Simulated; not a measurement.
# BC: what a guessed cell relaxes into

The task: take a trial cell of BC to zero force and stress.

Computed with an electronic-structure code (DFT PBE+D3(BJ), scalar-relativistic, plane waves, PAW, unless a step's input says otherwise).

1 further run of the same task is left out (it didn't finish).

**1. Starting point**

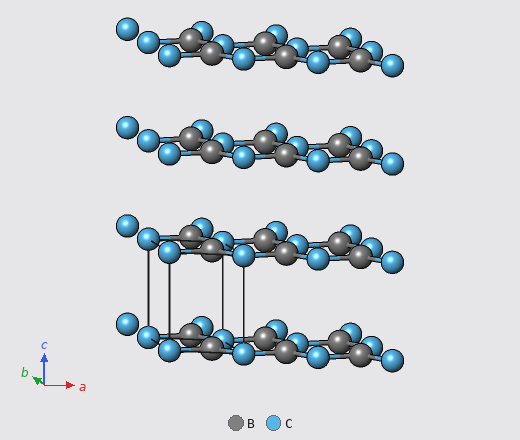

Start, viewed slightly off an axis; boron grey, carbon blue. 3×2×3 cells are drawn. Atoms on the faces are drawn again on the opposite ones.

Coordinates:

```cif
data_structure
_symmetry_space_group_name_H-M 'P-6m2'
_symmetry_Int_Tables_number 187
_cell_length_a 2.7378
_cell_length_b 2.7378
_cell_length_c 3.5700
_cell_angle_alpha 90.000
_cell_angle_beta 90.000
_cell_angle_gamma 120.000
_cell_volume 23.17
loop_
_atom_site_label
_atom_site_type_symbol
_atom_site_symmetry_multiplicity
_atom_site_Wyckoff_symbol
_atom_site_fract_x
_atom_site_fract_y
_atom_site_fract_z
_atom_site_occupancy
B1 B 1 e 0.66667 0.33333 0.00000 1
C1 C 1 a 0.00000 0.00000 0.00000 1
```

The cell is invented: sheets of the BC type stacked, one a cell (P-6m2, No. 187). The dimensions are guesses.

**2. Probe: one point on a coarse mesh**

input.yaml reads:

```yaml
crystal:
  lattice:
    - [2.73782817, 0.0, 0.0]
    - [-1.36891409, 2.37102875, 0.0]
    - [0.0, 0.0, 3.57]
  atoms:
    - { symbol: B, position: [0.66666667, 0.33333333, 0.0] }
    - { symbol: C, position: [0.0, 0.0, 0.0] }
basis:
  ecutwfc: 420
kpoints:
  mp_grid: { grid: [6, 6, 6] }
hamiltonian:
  xc: pbe
  dispersion: d3bj
scf:
  occupations: { method: gaussian, width: 0.1 }
  lower_state_search: "off"
output:
  forces: true
  stress: true
  eigenvalues: true
```

Command:

```bash
> dft run input.yaml --threads 1 --pin off --max-ram 2560MiB --backend cpu --events-out ev --progress --plain --runs-dir out
```

The program printed, shortened:

```text
Warning: RAYON_NUM_THREADS=1 ignored (pool sized by the plan → 1); use --threads N
[...]
Pseudopotentials: kind: paw
Pseudopotential: B, paw, valence charge 3, recommended cutoff 420 eV (normal), B.paw
Pseudopotential: C, paw, valence charge 4, recommended cutoff 420 eV (normal), C.paw
Functional definition: PBE
[...]
Crystal: 2 atoms, lattice volume = 23.175 Å³
Basis set: ecut = 420 eV, 449 PW (Γ), exchange–correlation on 40×40×48 points (8 copies of the dense FFT grid, shifted against one another)
Bands: 8, of which v1, the nominal top of the filled ones, is band 4 counted from 1 (3 counted from 0)
Symmetry: 12 space group operations
Space group: P-6m2 (ITA 187), of the structure as read, at distance tolerance 2.9e-5 Å
[...]
SCF converged after 7 iterations
Free energy (F): -405.884145 eV
[...]
E sigma→0 (E₀):  -405.878588 eV
Entropy (-TS):   -0.011113 eV (-5.557 meV/atom)
Fermi energy:    2.696158 eV
[...]
--- Forces (eV/Å), atoms counted from 1 ---
  atom   1  B     -0.00000000    -0.00000000     0.00000000
  atom   2  C      0.00000000     0.00000000    -0.00000000
[...]
--- Stress (GPa, compression-positive) ---
      -13.391816       0.000000       0.000000
        0.000000     -13.391816       0.000000
        0.000000       0.000000      -2.329380
  P = ⅓ Tr σ = -9.7043 GPa (-97.043 kbar)
--- Band table (eV; the first three rows and the last of 28) ---
  k-point 0: bands = ["-10.5101", "0.4830", "3.4709", "3.4709", "8.6197", "13.1885", "13.1885", "15.4809"]
[...]
```

Wall time 1.7 s (1 thread of Intel Xeon at 2.50GHz (Skylake/Cascade Lake), shared host); peak memory 0.28 GiB.

The probe gives pressure -9.7 GPa, largest force 0.00 eV/Å, gap on this mesh none (metal). A guess like this is first relaxed loosely on the coarse mesh.

**3. Spin check on a coarse mesh**

Edit input.yaml of step 2 so:

```diff
@@ -7,3 +7,3 @@
     - { symbol: B, position: [0.66666667, 0.33333333, 0.0] }
-    - { symbol: C, position: [0.0, 0.0, 0.0] }
+    - { symbol: C, position: [0.0, 0.0, 0.0], spin: 1.0 }
 basis:
@@ -22 +22,4 @@
   eigenvalues: true
+  populations: true
+magnetization:
+  spin_polarized: true
```

Command:

```bash
> dft run input.yaml --threads 1 --pin off --max-ram 2560MiB --backend cpu --events-out ev --progress --plain --runs-dir out
```

The program printed, shortened:

```text
[...]
SCF converged after 18 iterations
Magnetization: 0.1191 μB (3.5595 up, 3.4405 down)
Absolute magnetization: 0.1193 μB (∫|ρ↑−ρ↓|, with the PAW one-centre terms)
Spin contamination: 0.0000 ħ² per cell (⟨S²⟩ above its minimum at these occupations)
Per-site moments (μB) at R_I (Å): [(0.013296839477819091, 0.6520329057572908), (0.04190844534510324, 0.6520329057572908)]
Free energy (F): -405.884306 eV
[...]
        0.000000     -13.572204       0.000000
        0.000000       0.000000      -2.525099
  P = ⅓ Tr σ = -9.8898 GPa (-98.898 kbar)
--- Band table (eV; the first three rows and the last of 56) ---
  k-point 0 ↑: bands = ["-10.5738", "0.4120", "3.3995", "3.3995", "8.5901", "13.1403", "13.1403", "15.3996"]
[...]
--- Löwdin populations: 2 sites ---
  site symbol       q [e]    m [muB]
     0      B      2.8227     0.0308
     1      C      4.1249     0.0877
  spilling = 0.007496 (of n_electrons = 7.000000)
```

It took 5.6 s on 1 thread of Intel Xeon at 2.50GHz (Skylake/Cascade Lake), shared host; peak memory 0.28 GiB.

By site:

```tsv
atom	moment in the atom's sphere (μB)	Löwdin electrons
B1	0.01	2.82
C2	0.04	4.12
```

The same cell is solved with trial moments on C. The largest site moment that stays is 0.04 μB and the cell's total 0.12 μB. The workflow keeps spin only above 0.25 μB on a site, so the next run goes without spin.

[end of part 1 of 3]
